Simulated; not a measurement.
**C2H8GaN: single points with varied inputs**

Aim: run C2H8GaN under a spread of inputs, and see what each costs and gives.

Program: an electronic-structure code, Gaussian basis. Level of theory: the settings change from run to run. These are calculated values, not measurements.

### 1 The geometry

The structure was relaxed beforehand with PBE0-D4 in a triple-zeta def2 set.

SMILES `C[NH][GaH][CH3]`, 12 atoms, charge 0, spin multiplicity 1.

Atoms are counted from 1 here; the program's logs count them from 0.

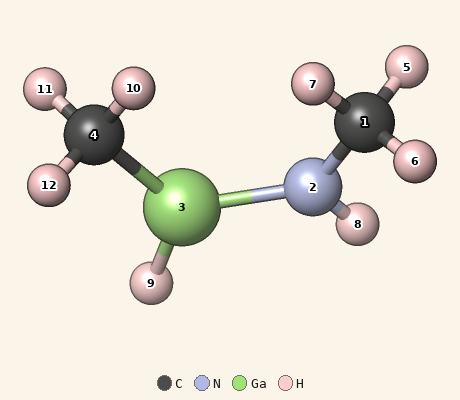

The geometry (carbon dark grey, nitrogen light blue, gallium green, hydrogen pink); atoms are numbered from 1 in the order of the file.

### 2 MP2/x2c-TZVPPall

This run has charge -1, multiplicity 2, density fitting with def2-universal-jkfit.

File in.yaml:

```yaml
crystal:
  periodic: [false, false, false]
  atoms:
    - {symbol: C, position_ang: [-1.320033, 1.195005, 0.445103]}
    - {symbol: N, position_ang: [-0.796462, 0.661576, -0.788108]}
    - {symbol: Ga, position_ang: [0.549411, -0.542475, -1.024526]}
    - {symbol: C, position_ang: [1.465685, -1.263453, 0.554084]}
    - {symbol: H, position_ang: [-2.382554, 0.959486, 0.587290]}
    - {symbol: H, position_ang: [-1.212569, 2.285324, 0.510581]}
    - {symbol: H, position_ang: [-0.781852, 0.769052, 1.295006]}
    - {symbol: H, position_ang: [-1.263491, 1.026893, -1.603031]}
    - {symbol: H, position_ang: [0.852505, -0.898996, -2.519494]}
    - {symbol: H, position_ang: [1.094001, -0.828235, 1.482657]}
    - {symbol: H, position_ang: [1.332959, -2.346873, 0.605251]}
    - {symbol: H, position_ang: [2.539400, -1.072404, 0.489089]}
basis:
  gaussian: {orbitals: x2c-TZVPPall, fitting: {mean_field: def2-universal-jkfit}}
total_charge: -1
magnetization: {spin_polarized: true, initial_magnetization: 1}
hamiltonian: {xc: {name: HF}}
correlation: {method: mp2}
```

Started as:

```sh
$ dft run in.yaml --threads 4 --pin off --events-out ev --progress --plain --max-ram 10444MiB
```

The log of the run:

```text
Functional definition: HF
  name "HF"
  cite "Fock, Z. Phys. 61, 126 (1930) doi:10.1007/BF01340294"
  parent pbe
  exchange = exact_x
  correlation = 0
637 factors; integrals over basis functions are off by at most 1.1e0 eV
mean field evaluation 1: about -56516.3098 eV, gradient 2.1e1 eV
mean field evaluation 2: about -56518.5522 eV, gradient 1.0e1 eV
mean field evaluation 4: about -56519.0646 eV, gradient 1.1e0 eV
mean field evaluation 8: about -56519.1008 eV, gradient 1.8e-1 eV
mean field evaluation 16: about -56520.3924 eV, gradient 3.2e-2 eV
mean field -56520.39242047 eV, -2077.0861105545 hartree, gradient 1.8e-6 eV, S^2 0.765960; 4 other end points of the search recorded, 0 dependent functions left out
12 core orbitals not correlated: weight in the atoms' cores, before any rotation towards them, 1.000 or more for the frozen orbitals, at most 0.000 for the correlated occupied ones
reference -56520.39242047 eV, -2077.0861105545 hartree; 18, 17 occupied and 223, 224 virtual orbitals, 637 factors
second order -22.75543192 eV of doubles, -0.00000000 eV of singles
Total energy: -56543.14785239 eV, -2077.9223572533 hartree
Relativity: scalar
```

Run time: 8 s. Hardware: 4 threads of AMD EPYC 7B13, shared host; peak memory 0.48 GiB.

⟨S²⟩ 0.766.

### 3 wPBEh/6-31G

Options: high accuracy.

in.yaml, as its differences from that of step 2:

```diff
@@ -16,6 +16,5 @@
 basis:
-  gaussian: {orbitals: x2c-TZVPPall, fitting: {mean_field: def2-universal-jkfit}}
-total_charge: -1
-magnetization: {spin_polarized: true, initial_magnetization: 1}
-hamiltonian: {xc: {name: HF}}
-correlation: {method: mp2}
+  gaussian: {orbitals: 6-31G}
+hamiltonian: {xc: {name: wPBEh}}
+accuracy: high
+output: {forces: true}
```

The command is unchanged.

The log of the run:

```text
Functional definition: wPBEh
  name "wPBEh"
  cite "Heyd, Scuseria & Ernzerhof, J. Chem. Phys. 118, 8207 (2003) doi:10.1063/1.1564060"
  cite "Krukau, Vydrov, Izmaylov & Scuseria, J. Chem. Phys. 125, 224106 (2006) doi:10.1063/1.2404663"
  cite "Heyd & Scuseria, J. Chem. Phys. 120, 7274 (2004) doi:10.1063/1.1668634"
  cite "Ernzerhof & Perdew, J. Chem. Phys. 109, 3313 (1998) doi:10.1063/1.476928"
  cite "Perdew, Burke & Ernzerhof, Phys. Rev. Lett. 77, 3865 (1996) doi:10.1103/PhysRevLett.77.3865"
  parent pbe
  parameter a = 0.25
  parameter omega = 0.11/bohr
  exchange = wpbe_x - a*pbe_x_sr(omega) + a*exact_x_sr(omega)
  correlation = pbe_c
1736 factors; integrals over basis functions are off by at most 1.9e-8 eV
115 factors; integrals over basis functions are off by at most 1.1e-9 eV
mean field evaluation 1: about -56040.9422 eV, gradient 6.9e1 eV
mean field evaluation 2: about -56013.2457 eV, gradient 1.2e2 eV
mean field evaluation 4: about -56051.3758 eV, gradient 6.5e0 eV
mean field evaluation 8: about -56051.7141 eV, gradient 3.9e-1 eV
mean field evaluation 16: about -56051.7143 eV, gradient 3.6e-5 eV
mean field -56051.71433587 eV, -2059.8625086267 hartree, gradient 1.9e-8 eV, S^2 0.000000; 0 other end points of the search recorded, 0 dependent functions left out
the calculation of the forces begins
reference -56051.71434048 eV, -2059.8625087961 hartree; 29, 29 occupied and 43, 43 virtual orbitals, 1736 factors
Total energy: -56051.71434048 eV, -2059.8625087961 hartree
Atom 0 at    -1.320033     1.195005     0.445103 Å, force    -0.082835     0.092431     0.315595 eV/Å
Atom 1 at    -0.796462     0.661576    -0.788108 Å, force     0.383510    -0.353241    -0.202767 eV/Å
Atom 2 at     0.549411    -0.542475    -1.024526 Å, force    -0.134400     0.133759     0.187131 eV/Å
Atom 3 at     1.465685    -1.263453     0.554084 Å, force    -0.090979     0.056533    -0.218766 eV/Å
Atom 4 at    -2.382554     0.959486     0.587290 Å, force    -0.080089    -0.008879     0.011700 eV/Å
Atom 5 at    -1.212569     2.285324     0.510581 Å, force    -0.000549     0.081084     0.006285 eV/Å
Atom 6 at    -0.781852     0.769052     1.295006 Å, force     0.041745    -0.033699     0.053061 eV/Å
Atom 7 at    -1.263491     1.026893    -1.603031 Å, force    -0.053382     0.035034    -0.220859 eV/Å
Atom 8 at     0.852505    -0.898996    -2.519494 Å, force    -0.004743     0.003419    -0.024055 eV/Å
Atom 9 at     1.094001    -0.828235     1.482657 Å, force    -0.047402     0.055799     0.079747 eV/Å
Atom 10 at     1.332959    -2.346873     0.605251 Å, force    -0.032813    -0.104844     0.013721 eV/Å
Atom 11 at     2.539400    -1.072404     0.489089 Å, force     0.101938     0.042604    -0.000793 eV/Å
Dipole moment:    -0.098819     0.092911     0.118599 e Å
```

It took 3.2 s on 4 threads of AMD EPYC 7B13, shared host; peak memory 0.29 GiB.

Largest force 0.559 eV/Å, dipole 0.87 D.

### 4 B97/aug-pcseg-2

Set apart from the defaults: charge +1, multiplicity 2.

in.yaml, as its differences from that of step 3:

```diff
@@ -16,5 +16,6 @@
 basis:
-  gaussian: {orbitals: 6-31G}
-hamiltonian: {xc: {name: wPBEh}}
-accuracy: high
+  gaussian: {orbitals: aug-pcseg-2}
+total_charge: 1
+magnetization: {spin_polarized: true, initial_magnetization: 1}
+hamiltonian: {xc: {name: B97}}
 output: {forces: true}
```

The command is unchanged.

The log of the run:

```text
Functional definition: B97
  name "B97"
  cite "Becke, J. Chem. Phys. 107, 8554 (1997) doi:10.1063/1.475007"
  parameter cx = 0.1943
  parameter cx0 = 0.8094
  parameter cx1 = 0.5073
  parameter cx2 = 0.7481
  parameter css0 = 0.1737
  parameter css1 = 2.3487
  parameter css2 = -2.4868
  parameter cos0 = 0.9454
  parameter cos1 = 0.7471
  parameter cos2 = -4.5961
  exchange = spin_sum(e_x_unif_s*poly(b97_u_x, cx0, cx1, cx2)) + cx*exact_x
  correlation = spin_sum(e_c_pw_same_spin*poly(b97_u_same, css0, css1, css2))
      + integral(e_c_pw_opposite_spin*poly(b97_u_opposite, cos0, cos1, cos2))
1549 factors; their error is unknown
mean field evaluation 1: about -56030.7042 eV, gradient 8.2e1 eV
mean field evaluation 2: about -55895.5379 eV, gradient 1.6e2 eV
mean field evaluation 4: about -56055.4884 eV, gradient 3.9e1 eV
mean field evaluation 8: about -56063.0750 eV, gradient 6.9e-1 eV
mean field evaluation 16: about -56063.1981 eV, gradient 6.1e-4 eV
mean field evaluation 32: about -56063.1081 eV, gradient 2.6e0 eV
mean field -56063.19805153 eV, -2060.2845273934 hartree, gradient 2.3e-5 eV, S^2 0.754459; 3 other end points of the search recorded, 0 dependent functions left out
the calculation of the forces begins
reference -56063.19808691 eV, -2060.2845286935 hartree; 29, 28 occupied and 352, 353 virtual orbitals, 1549 factors
Total energy: -56063.19808691 eV, -2060.2845286935 hartree
Atom 0 at    -1.320033     1.195005     0.445103 Å, force     0.774459    -0.658462     0.441057 eV/Å
Atom 1 at    -0.796462     0.661576    -0.788108 Å, force    -2.582483     2.358220     1.313669 eV/Å
Atom 2 at     0.549411    -0.542475    -1.024526 Å, force     3.229217    -2.891479    -0.553937 eV/Å
Atom 3 at     1.465685    -1.263453     0.554084 Å, force    -0.331719     0.314732     0.159551 eV/Å
Atom 4 at    -2.382554     0.959486     0.587290 Å, force    -0.241448     0.121298    -0.373640 eV/Å
Atom 5 at    -1.212569     2.285324     0.510581 Å, force    -0.171623     0.199446    -0.377747 eV/Å
Atom 6 at    -0.781852     0.769052     1.295006 Å, force     0.018015    -0.023099    -0.127333 eV/Å
Atom 7 at    -1.263491     1.026893    -1.603031 Å, force    -0.405061     0.330605    -0.495667 eV/Å
Atom 8 at     0.852505    -0.898996    -2.519494 Å, force    -0.307584     0.279612     0.123279 eV/Å
Atom 9 at     1.094001    -0.828235     1.482657 Å, force     0.077931    -0.064999     0.089038 eV/Å
Atom 10 at     1.332959    -2.346873     0.605251 Å, force    -0.059284    -0.018913    -0.092252 eV/Å
Atom 11 at     2.539400    -1.072404     0.489089 Å, force    -0.000420     0.053039    -0.106018 eV/Å
Dipole moment:    -0.765896     0.686442     0.169540 e Å
```

It took 31 s on 4 threads of AMD EPYC 7B13, shared host; peak memory 1.9 GiB.

Largest force 4.370 eV/Å, ⟨S²⟩ 0.754.

### 5 r2SCAN50/cc-pVDZ

This run has charge +1, multiplicity 2.

in.yaml, as its differences from that of step 4:

```diff
@@ -16,6 +16,5 @@
 basis:
-  gaussian: {orbitals: aug-pcseg-2}
+  gaussian: {orbitals: cc-pVDZ}
 total_charge: 1
 magnetization: {spin_polarized: true, initial_magnetization: 1}
-hamiltonian: {xc: {name: B97}}
-output: {forces: true}
+hamiltonian: {xc: {name: r2SCAN50}}
```

The command is unchanged.

The log of the run:

```text
Functional definition: r2SCAN50
  name "r2SCAN50"
  cite "Bursch, Neugebauer, Ehlert & Grimme, J. Chem. Phys. 156, 134105 (2022) doi:10.1063/5.0086040"
  cite "Furness, Kaplan, Ning, Perdew & Sun, J. Phys. Chem. Lett. 11, 8208 (2020) doi:10.1021/acs.jpclett.0c02405"
  cite "Furness, Kaplan, Ning, Perdew & Sun, J. Phys. Chem. Lett. 11, 9248 (2020) doi:10.1021/acs.jpclett.0c03077"
  parent r2scan
  parameter a = 0.5
  parameter k0 = 0.174
  parameter k1 = 0.065
  parameter a1 = 4.9479
  exchange = (1 - a)*r2scan_x(k0 = k0, k1 = k1, a1 = a1) + a*exact_x
  correlation = r2scan_c
1064 factors; integrals over basis functions are off by at most 1.2e-3 eV
mean field evaluation 1: about -56043.4928 eV, gradient 5.2e1 eV
mean field evaluation 2: about -56024.5886 eV, gradient 7.6e1 eV
mean field evaluation 4: about -56056.6224 eV, gradient 2.0e1 eV
mean field evaluation 8: about -56059.1114 eV, gradient 4.9e-1 eV
mean field evaluation 16: about -56059.1161 eV, gradient 6.1e-4 eV
mean field -56059.11614198 eV, -2060.1345199839 hartree, gradient 1.2e-5 eV, S^2 0.757911; 0 other end points of the search recorded, 0 dependent functions left out
reference -56059.11615022 eV, -2060.1345202869 hartree; 29, 28 occupied and 80, 81 virtual orbitals, 1064 factors
Total energy: -56059.11615022 eV, -2060.1345202869 hartree
```

Run time: 3.4 s. Hardware: 4 threads of AMD EPYC 7B13, shared host; peak memory 0.4 GiB.

⟨S²⟩ 0.758.

### 6 wB97M-V/cc-pVTZ

Options: multiplicity 3, relativity set to scalar.

in.yaml, as its differences from that of step 5:

```diff
@@ -16,5 +16,5 @@
 basis:
-  gaussian: {orbitals: cc-pVDZ}
-total_charge: 1
-magnetization: {spin_polarized: true, initial_magnetization: 1}
-hamiltonian: {xc: {name: r2SCAN50}}
+  gaussian: {orbitals: cc-pVTZ}
+magnetization: {spin_polarized: true, initial_magnetization: 2}
+hamiltonian: {xc: {name: wB97M-V}, pseudopotentials: {relativity: scalar}}
+output: {forces: true}
```

Same command.

The log of the run:

```text
Functional definition: wB97M-V
  name "wB97M-V"
  cite "Mardirossian & Head-Gordon, J. Chem. Phys. 144, 214110 (2016) doi:10.1063/1.4952647"
  cite "Becke, J. Chem. Phys. 107, 8554 (1997) doi:10.1063/1.475007"
  cite "Vydrov & Van Voorhis, J. Chem. Phys. 133, 244103 (2010) doi:10.1063/1.3521275"
  # Of w^i u^j: cxij and so on, Table III.
  parameter omega = 0.3/bohr
  parameter cx = 0.15
  parameter cx01 = 1.007
  parameter cx10 = 0.259
  parameter css00 = 0.443
  parameter css04 = -1.437
  parameter css10 = -4.535
  parameter css20 = -3.390
  parameter css43 = 4.278
  parameter cos00 = 1.000
  parameter cos10 = 1.358
  parameter cos20 = 2.924
  parameter cos21 = -8.812
  parameter cos60 = -1.390
  parameter cos61 = 9.142
  parameter b = 6.0
  parameter c = 0.01
  gx(w, u) = 1 - cx + cx01*u + cx10*w
  gss(w, u) = css00 + css04*u^4 + css10*w + css20*w^2 + css43*w^4*u^3
  gos(w, u) = cos00 + cos10*w + (cos20 + cos21*u)*w^2 + (cos60 + cos61*u)*w^6
  exchange = spin_sum(e_x_unif_sr(omega)*gx(b97_w, b97_u_x)) + cx*exact_x_sr(omega) + exact_x_lr(omega)
  correlation = spin_sum(e_c_pw_mod_same_spin*gss(b97_w, b97_u_same))
      + integral(e_c_pw_mod_opposite_spin*gos(b97_w_opposite, b97_u_opposite)) + vv10(b, c)
1363 factors; their error is unknown
354 factors; integrals over basis functions are off by at most 7.1e-6 eV
mean field evaluation 1: about -56468.7410 eV, gradient 3.7e1 eV
mean field evaluation 2: about -56470.8761 eV, gradient 3.1e1 eV
mean field evaluation 4: about -56475.2204 eV, gradient 1.3e0 eV
mean field evaluation 8: about -56475.3342 eV, gradient 3.1e-1 eV
mean field evaluation 16: about -56475.6677 eV, gradient 1.6e0 eV
mean field evaluation 32: about -56476.2839 eV, gradient 1.8e0 eV
mean field -56476.53991437 eV, -2075.4745606794 hartree, gradient 5.6e-5 eV, S^2 2.007854; 4 other end points of the search recorded, 0 dependent functions left out
the calculation of the forces begins
reference -56476.53996872 eV, -2075.4745626768 hartree; 30, 28 occupied and 215, 217 virtual orbitals, 1363 factors
Total energy: -56476.53996872 eV, -2075.4745626768 hartree
Relativity: scalar
Atom 0 at    -1.320033     1.195005     0.445103 Å, force     0.488008    -0.413351     0.285931 eV/Å
Atom 1 at    -0.796462     0.661576    -0.788108 Å, force    -3.293738     2.983869     1.329969 eV/Å
Atom 2 at     0.549411    -0.542475    -1.024526 Å, force     3.529716    -3.139740    -0.847212 eV/Å
Atom 3 at     1.465685    -1.263453     0.554084 Å, force    -0.031078    -0.030120     0.054083 eV/Å
Atom 4 at    -2.382554     0.959486     0.587290 Å, force     0.030429     0.033111    -0.358109 eV/Å
Atom 5 at    -1.212569     2.285324     0.510581 Å, force    -0.049089    -0.058909    -0.352414 eV/Å
Atom 6 at    -0.781852     0.769052     1.295006 Å, force     0.004287    -0.018781    -0.260743 eV/Å
Atom 7 at    -1.263491     1.026893    -1.603031 Å, force    -0.226116     0.187234    -0.248237 eV/Å
Atom 8 at     0.852505    -0.898996    -2.519494 Å, force    -0.338557     0.305396     0.217313 eV/Å
Atom 9 at     1.094001    -0.828235     1.482657 Å, force     0.108266    -0.084668     0.076436 eV/Å
Atom 10 at     1.332959    -2.346873     0.605251 Å, force    -0.053677     0.165367     0.055153 eV/Å
Atom 11 at     2.539400    -1.072404     0.489089 Å, force    -0.168450     0.070593     0.047829 eV/Å
Dipole moment:    -0.991350     0.897707     0.449937 e Å
```

Run time: 21 s. Hardware: 4 threads of AMD EPYC 7B13, shared host; peak memory 1.2 GiB.

Largest force 4.799 eV/Å, dipole 6.78 D, ⟨S²⟩ 2.008.

### 7 r2SCAN0/def2-TZVPP

Options: charge -1, multiplicity 2, a grid of angular degree 47.

in.yaml, as its differences from that of step 6:

```diff
@@ -16,5 +16,5 @@
 basis:
-  gaussian: {orbitals: cc-pVTZ}
-magnetization: {spin_polarized: true, initial_magnetization: 2}
-hamiltonian: {xc: {name: wB97M-V}, pseudopotentials: {relativity: scalar}}
-output: {forces: true}
+  gaussian: {orbitals: def2-TZVPP, final_grid: {core_spheres: 20, valence_spheres: 16, degree: 47}}
+total_charge: -1
+magnetization: {spin_polarized: true, initial_magnetization: 1}
+hamiltonian: {xc: {name: r2SCAN0}}
```

The command is unchanged.

The log of the run:

```text
Functional definition: r2SCAN0
  name "r2SCAN0"
  cite "Bursch, Neugebauer, Ehlert & Grimme, J. Chem. Phys. 156, 134105 (2022) doi:10.1063/5.0086040"
  cite "Furness, Kaplan, Ning, Perdew & Sun, J. Phys. Chem. Lett. 11, 8208 (2020) doi:10.1021/acs.jpclett.0c02405"
  cite "Furness, Kaplan, Ning, Perdew & Sun, J. Phys. Chem. Lett. 11, 9248 (2020) doi:10.1021/acs.jpclett.0c03077"
  parent r2scan
  parameter a = 0.25
  parameter k0 = 0.174
  parameter k1 = 0.065
  parameter a1 = 4.9479
  exchange = (1 - a)*r2scan_x(k0 = k0, k1 = k1, a1 = a1) + a*exact_x
  correlation = r2scan_c
1400 factors; their error is unknown
mean field evaluation 1: about -56063.9964 eV, gradient 3.7e1 eV
mean field evaluation 2: about -56061.4033 eV, gradient 4.5e1 eV
mean field evaluation 4: about -56069.3512 eV, gradient 1.9e0 eV
mean field evaluation 8: about -56069.3693 eV, gradient 6.7e-2 eV
mean field evaluation 16: about -56069.5511 eV, gradient 9.7e-4 eV
mean field -56069.55110793 eV, -2060.5179979099 hartree, gradient 3.0e-5 eV, S^2 0.757477; 0 other end points of the search recorded, 0 dependent functions left out
reference -56069.55112137 eV, -2060.5179984034 hartree; 30, 29 occupied and 223, 224 virtual orbitals, 1400 factors
Total energy: -56069.55112137 eV, -2060.5179984034 hartree
```

Run time: 10 s. Hardware: 4 threads of AMD EPYC 7B13, shared host; peak memory 0.98 GiB.

⟨S²⟩ 0.757.

### 8 BHLYP/def2-SVP

Set apart from the defaults: coordinates scaled by 1.25, a grid of angular degree 11, D3(BJ) dispersion, the search for lower states set to off.

File in.yaml:

```yaml
crystal:
  periodic: [false, false, false]
  atoms:
    - {symbol: C, position_ang: [-1.650041, 1.493756, 0.556379]}
    - {symbol: N, position_ang: [-0.995578, 0.826971, -0.985135]}
    - {symbol: Ga, position_ang: [0.686764, -0.678094, -1.280658]}
    - {symbol: C, position_ang: [1.832106, -1.579316, 0.692605]}
    - {symbol: H, position_ang: [-2.978193, 1.199358, 0.734112]}
    - {symbol: H, position_ang: [-1.515711, 2.856655, 0.638227]}
    - {symbol: H, position_ang: [-0.977315, 0.961315, 1.618758]}
    - {symbol: H, position_ang: [-1.579364, 1.283616, -2.003789]}
    - {symbol: H, position_ang: [1.065632, -1.123745, -3.149368]}
    - {symbol: H, position_ang: [1.367502, -1.035294, 1.853321]}
    - {symbol: H, position_ang: [1.666198, -2.933592, 0.756564]}
    - {symbol: H, position_ang: [3.174250, -1.340506, 0.611362]}
basis:
  gaussian: {orbitals: def2-SVP, final_grid: {core_spheres: 5, valence_spheres: 4, degree: 11}}
hamiltonian: {xc: {name: BHLYP}, dispersion: d3bj}
scf: {lower_state_search: off}
output: {forces: true}
```

Same command.

The log of the run:

```text
Functional definition: BHLYP
  name "BHLYP"
  cite "Becke, J. Chem. Phys. 98, 1372 (1993) doi:10.1063/1.464304"
  cite "Becke, Phys. Rev. A 38, 3098 (1988) doi:10.1103/PhysRevA.38.3098"
  cite "Lee, Yang & Parr, Phys. Rev. B 37, 785 (1988) doi:10.1103/PhysRevB.37.785"
  parameter a = 0.5
  exchange = (1 - a)*b88_x + a*exact_x
  correlation = lyp_c
these checks for a lower state are left out or cut short: stability, starts, cluster_reference, orbital_swaps, neighbouring_geometries, increment
1184 factors; integrals over basis functions are off by at most 8.6e-4 eV
mean field evaluation 1: about -56043.5336 eV, gradient 4.8e1 eV
mean field evaluation 2: about -56019.0601 eV, gradient 1.0e2 eV
mean field evaluation 4: about -56049.3680 eV, gradient 7.4e0 eV
mean field evaluation 8: about -56049.7170 eV, gradient 4.1e-1 eV
mean field evaluation 16: about -56049.7178 eV, gradient 3.0e-4 eV
mean field -56049.71775780 eV, -2059.7891357359 hartree, gradient 9.7e-6 eV, S^2 0.000000; 0 other end points of the search recorded, 0 dependent functions left out
the calculation of the forces begins
reference -56049.71786477 eV, -2059.7891396669 hartree; 29, 29 occupied and 85, 85 virtual orbitals, 1184 factors
Total energy: -56050.01411710 eV, -2059.8000267394 hartree
Atom 0 at    -1.650041     1.493756     0.556379 Å, force    -0.016924     0.027842     0.261861 eV/Å
Atom 1 at    -0.995578     0.826971    -0.985135 Å, force    -1.232409     1.066176    -0.334266 eV/Å
Atom 2 at     0.686764    -0.678094    -1.280658 Å, force    -1.182600     1.066416     0.489860 eV/Å
Atom 3 at     1.832106    -1.579316     0.692605 Å, force     1.140610    -0.945706     1.705740 eV/Å
Atom 4 at    -2.978193     1.199358     0.734112 Å, force     4.580604     0.922842    -0.804558 eV/Å
Atom 5 at    -1.515711     2.856655     0.638227 Å, force    -0.382082    -4.701426    -0.479265 eV/Å
Atom 6 at    -0.977315     0.961315     1.618758 Å, force    -2.202202     1.718287    -3.910764 eV/Å
Atom 7 at    -1.579364     1.283616    -2.003789 Å, force     2.408180    -1.860071     4.618512 eV/Å
Atom 8 at     1.065632    -1.123745    -3.149368 Å, force    -0.559339     0.647798     2.575624 eV/Å
Atom 9 at     1.367502    -1.035294     1.853321 Å, force     1.543702    -1.826423    -4.064225 eV/Å
Atom 10 at     1.666198    -2.933592     0.756564 Å, force     0.505607     4.642043    -0.275160 eV/Å
Atom 11 at     3.174250    -1.340506     0.611362 Å, force    -4.603146    -0.757778     0.216642 eV/Å
Dipole moment:     0.105517    -0.089200     0.076181 e Å
Checks for a lower state left out: stability, starts, cluster_reference, orbital_swaps, neighbouring_geometries, increment
```

Wall time 0.9 s (4 threads of AMD EPYC 7B13, shared host).

Largest force 5.531 eV/Å, dipole 0.76 D.

[end of part 1 of 2]
